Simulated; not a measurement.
**Run report: H₂S₃, single-point calculation**

System: H₂S₃.
Method: RKS B3LYP-D4/def2-TZVPP.

The geometry comes from this level: PBE0-D4/def2-TZVP.

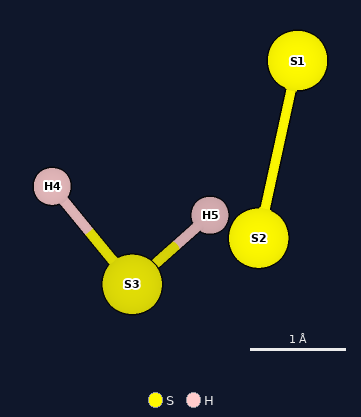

*The input geometry (ball-and-stick view, seen at a tilt; atoms are numbered from 1 in the order of the input).*

Bond lengths as drawn: H–S 1.34 Å and S–S 1.92 Å.

### Input
```yaml
crystal:
  periodic: [false, false, false]
  atoms:
    - {symbol: S, position_ang: [-1.470366, -0.798289, 0.038572]}
    - {symbol: S, position_ang: [-0.736986, 0.838190, 0.716786]}
    - {symbol: S, position_ang: [1.789862, 0.605592, 1.037367]}
    - {symbol: H, position_ang: [1.690751, -0.584786, 1.653966]}
    - {symbol: H, position_ang: [1.978024, 0.038448, -0.166769]}
basis:
  gaussian: {orbitals: def2-TZVPP}
hamiltonian: {xc: {name: B3LYP}, dispersion: d4}
```

Command:
```bash
dft run in.yaml --threads 2 --pin off --events-out ev --progress --plain --max-ram 4352MiB
```

### Log
```
Functional definition: B3LYP
  name "B3LYP"
  cite "Stephens, Devlin, Chabalowski & Frisch, J. Phys. Chem. 98, 11623 (1994) doi:10.1021/j100096a001"
  cite "Becke, Phys. Rev. A 38, 3098 (1988) doi:10.1103/PhysRevA.38.3098"
  cite "Lee, Yang & Parr, Phys. Rev. B 37, 785 (1988) doi:10.1103/PhysRevB.37.785"
  cite "Vosko, Wilk & Nusair, Can. J. Phys. 58, 1200 (1980) doi:10.1139/p80-159"
  parameter a0 = 0.2
  parameter ax = 0.72
  parameter ac = 0.81
  exchange = (1 - a0 - ax)*slater_x + ax*b88_x + a0*exact_x
  correlation = (1 - ac)*vwn_rpa_c + ac*lyp_c
1006 factors; their error is unknown
mean field evaluation 1: about -32538.8607 eV, gradient 1.9e1 eV
mean field evaluation 2: about -32535.6262 eV, gradient 3.7e1 eV
mean field evaluation 4: about -32539.9820 eV, gradient 2.8e0 eV
mean field evaluation 8: about -32540.0215 eV, gradient 1.2e-1 eV
mean field evaluation 16: about -32540.0216 eV, gradient 2.9e-5 eV
mean field -32540.02155829 eV, -1195.8237358485 hartree, gradient 2.9e-5 eV, S^2 0.000000; 2 other end points of the search recorded, 0 dependent functions left out
reference -32540.02178124 eV, -1195.8237440415 hartree; 25, 25 occupied and 129, 129 virtual orbitals, 1006 factors
Total energy: -32540.24135786 eV, -1195.8318133336 hartree
```

### Summary

```json
{"quantity": "outcome", "value": "converged"}
{"quantity": "total energy", "value": "−32540.2414 eV"}
{"quantity": "mean-field energy", "value": "−32540.0218 eV"}
{"quantity": "dispersion energy", "value": "−0.2196 eV"}
{"quantity": "SCF solution under orbital rotations", "value": "stable"}
{"quantity": "hardware", "value": "2 threads of Arm Neoverse V2, 23 GiB of memory available, shared host"}
{"quantity": "wall time", "value": "2.7 s (CPU time 5.1 s)"}
{"quantity": "peak memory", "value": "0.32 GiB"}
```
